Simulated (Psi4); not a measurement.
# B3LYP/def2-TZVPP run of H2CO (formaldehyde)

What is the energy change on altering one bond length of H2CO (formaldehyde) at B3LYP/def2-TZVPP? 

Program for the calculation: Psi4 1.11.

**Experimental background.**

NIST CCCBDB quotes, for the gas: dipole moment 2.33 D.

The results are compared with them further down.

### Step 1. Starting point

H2CO has 4 atoms, charge 0, and is taken as a singlet. As SMILES, `C=O`. The shape is that of a PBE0-D4/def2-TZVP optimisation.

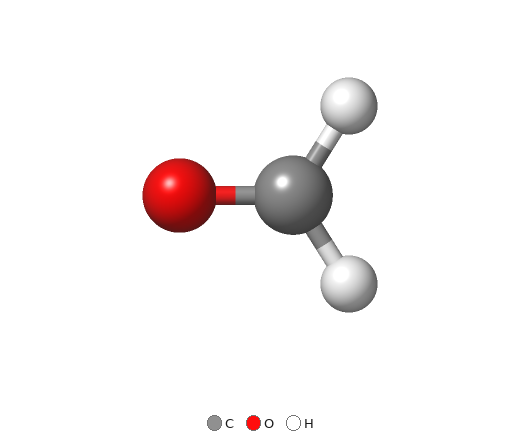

The structure, seen from a chosen angle (carbon grey, oxygen red, hydrogen white).

### Step 2. The energy at B3LYP/def2-TZVPP

The input, job.json:

```json
{
 "schema_name": "qcschema_input",
 "schema_version": 1,
 "molecule": {
  "schema_name": "qcschema_molecule",
  "schema_version": 2,
  "symbols": ["C", "O", "H", "H"],
  "geometry": [-0.00529123, -0.0041574, -0.0062361, 1.30769048, 1.0287669, 1.51423754, -1.02952279, 1.05767971, -1.4938285, -0.27268748, -2.08228922, -0.01417295],
  "molecular_charge": 0,
  "molecular_multiplicity": 1,
  "fix_symmetry": "c1",
  "fix_com": true,
  "fix_orientation": true
 },
 "driver": "energy",
 "model": {
  "method": "b3lyp",
  "basis": "def2-TZVPP"
 },
 "keywords": {
  "reference": "rks",
  "puream": true,
  "e_convergence": 1e-09,
  "d_convergence": 1e-08,
  "scf_type": "pk",
  "dft_radial_points": 99,
  "dft_spherical_points": 590
 }
}
```

Launch:

```sh
$ psi4 --qcschema job.json -n 1 --memory 1600MB
```

stdout:

```text
[...]
  Running in c1 symmetry.
[...]
  Nuclear repulsion =   31.458073210444926
[...]
  Multiplicity = 1
[...]
  Nalpha       = 8
  Nbeta        = 8
[...]
    Number of basis functions: 90
[...]
   @RKS iter   1:  -114.42197583349888   -3.46210e-01   6.38972e-03 DIIS/ADIIS
[...]
   @RKS iter  10:  -114.55501322035006   -6.53699e-13   1.28754e-09 DIIS
[...]
    Orbital Energies [Eh]
    ---------------------
    Doubly Occupied:
       1A    -19.150084     2A    -10.276093     3A     -1.074585
       4A     -0.641569     5A     -0.505832     6A     -0.462835
       7A     -0.413781     8A     -0.279474
[...]
  @RKS Final Energy:  -114.55501322035006
   => Energetics <=
    Nuclear Repulsion Energy =             31.4580732104449261
    One-Electron Energy =                -217.8576090413466204
    Two-Electron Energy =                  83.7524079504152894
    DFT Exchange-Correlation Energy =     -11.9078853398636504
    Empirical Dispersion Energy =           0.0000000000000000
    VV10 Nonlocal Energy =                  0.0000000000000000
    Total Energy =                       -114.5550132203500624
[...]
 Multipole Moments:
 ------------------------------------------------------------------------------------
     Multipole            Electronic (a.u.)      Nuclear  (a.u.)        Total (a.u.)
 ------------------------------------------------------------------------------------
 L = 1.  Multiply by 2.5417464519 to convert [e a0] to [Debye]
 Dipole X            :         -9.6555924            9.1275662           -0.5280262
 Dipole Y            :         -7.5959295            7.1805813           -0.4153482
 Dipole Z            :        -11.1799460           10.5684823           -0.6114637
 Magnitude           :                                                    0.9084127
[...]
```

The result, in JSON:

```text
{
 "driver": "energy",
 "model": {
  "method": "b3lyp",
  "basis": "def2-TZVPP"
 },
 "success": true,
 "return_result": -114.55501322035006,
 "properties": {
  "calcinfo_nbasis": 90,
  "calcinfo_nmo": 90,
  "calcinfo_nalpha": 8,
  "calcinfo_nbeta": 8,
  "calcinfo_natom": 4,
  "nuclear_repulsion_energy": 31.458073210444926,
  "return_energy": -114.55501322035006,
  "scf_one_electron_energy": -217.85760904134662,
  "scf_two_electron_energy": 83.75240795041529,
  "scf_xc_energy": -11.90788533986365,
  "scf_dipole_moment": [-0.5280261621648172, -0.41534820957591734, -0.6114637156894016],
  "scf_total_energy": -114.55501322035006,
  "scf_iterations": 10
 }
}
```

Wall time 7.8 s (1 thread of AMD EPYC 9B14 (Zen 4), shared host); peak memory 0.89 GiB.

### Step 3. The distorted shape: energy and gradient at B3LYP/def2-TZVPP

The input, input.inp:

```
memory 1.6 GB

molecule {
  C
  O 1 1.195366
  H 1 1.4413 2 122.02728
  H 1 1.108774 2 122.0224 3 -179.9963
  symmetry c1
}

set reference rks
set puream true
set e_convergence 1e-09
set d_convergence 1e-08
set scf_type pk
set dft_radial_points 99
set dft_spherical_points 590

e, wfn = gradient('b3lyp/def2-TZVPP', return_wfn=True)
oeprop(wfn, 'DIPOLE', 'MAYER_INDICES', 'MULLIKEN_CHARGES', title='B3LYP')
print_variables()
```

Launch:

```sh
$ psi4 input.inp input.out -n 1
```

input.out:

```text
[...]
  Running in c1 symmetry.
[...]
  Nuclear repulsion =   30.492682790318529
[...]
  Multiplicity = 1
[...]
  Nalpha       = 8
  Nbeta        = 8
[...]
    Number of basis functions: 90
[...]
   @RKS iter   1:  -114.37697348353203   -3.81152e-01   6.61593e-03 DIIS/ADIIS
[...]
   @RKS iter  10:  -114.52228732826649   -1.86020e-11   6.19386e-09 DIIS
[...]
    Orbital Energies [Eh]
    ---------------------
    Doubly Occupied:
       1A    -19.166414     2A    -10.304139     3A     -1.086015
       4A     -0.622886     5A     -0.488633     6A     -0.457470
       7A     -0.423290     8A     -0.280904
[...]
  @RKS Final Energy:  -114.52228732826649
   => Energetics <=
    Nuclear Repulsion Energy =             30.4926827903185291
    One-Electron Energy =                -215.8652963099617637
    Two-Electron Energy =                  82.6793270544704200
    DFT Exchange-Correlation Energy =     -11.8290008630936629
    Empirical Dispersion Energy =           0.0000000000000000
    VV10 Nonlocal Energy =                  0.0000000000000000
    Total Energy =                       -114.5222873282664864
[...]
  -Total Gradient:
     Atom            X                  Y                   Z
    ------   -----------------  -----------------  -----------------
       1        0.000005853479    -0.053992992388     0.014746296913
       2       -0.000002168479    -0.003796482080     0.020958406321
       3       -0.000001409525     0.064656253260    -0.038615298136
       4       -0.000002275630    -0.006867057473     0.002910414835
[...]
 Multipole Moments:
 ------------------------------------------------------------------------------------
     Multipole            Electronic (a.u.)      Nuclear  (a.u.)        Total (a.u.)
 ------------------------------------------------------------------------------------
 L = 1.  Multiply by 2.5417464519 to convert [e a0] to [Debye]
 Dipole X            :          0.0000392           -0.0000531           -0.0000139
 Dipole Y            :         -0.4429865            0.2464459           -0.1965405
 Dipole Z            :          1.6082004           -2.3742034           -0.7660030
 Magnitude           :                                                    0.7908153
[...]
  Mulliken Charges: (a.u.)
   Center  Symbol    Alpha    Beta     Spin     Total
       1     C     2.95208  2.95208  0.00000  0.09583
       2     O     4.10377  4.10377  0.00000 -0.20754
       3     H     0.49971  0.49971  0.00000  0.00058
       4     H     0.44443  0.44443  0.00000  0.11113
   Total alpha =  8.00000, Total beta =  8.00000, Total charge =  0.00000
  Mayer Bond Indices:
[...]
```

Run time: 11 s. Hardware: 1 thread of AMD EPYC 9B14 (Zen 4), shared host; peak memory 0.88 GiB.

### Step 4. Outcome

Level: B3LYP/def2-TZVPP.

```
                                                         quantity          value
                                        first shape: total energy  -114.55501 Eh
                                       first shape: dipole moment         2.31 D
                                         first shape: HOMO energy       -7.60 eV
                                         first shape: LUMO energy       -1.58 eV
                                       first shape: HOMO–LUMO gap        6.03 eV
                                    distorted shape: total energy  -114.52229 Eh
                                   distorted shape: dipole moment         2.01 D
                                     distorted shape: HOMO energy       -7.64 eV
                                     distorted shape: LUMO energy       -1.68 eV
                                   distorted shape: HOMO–LUMO gap        5.96 eV
                        distorted shape: largest force on an atom     3.873 eV/Å
energy change with the C1–H3 bond stretched from 1.109 to 1.441 Å       0.891 eV
```

**Reading.** With the C1–H3 bond stretched from 1.109 to 1.441 Å the energy rises by 0.89 eV (20.5 kcal/mol). The first shape isn't relaxed at this level, so the change isn't measured from a minimum. Experiment gives 2.33 D for the dipole moment (NIST CCCBDB), so the computed value is 0.02 D (0.9 %) too low.
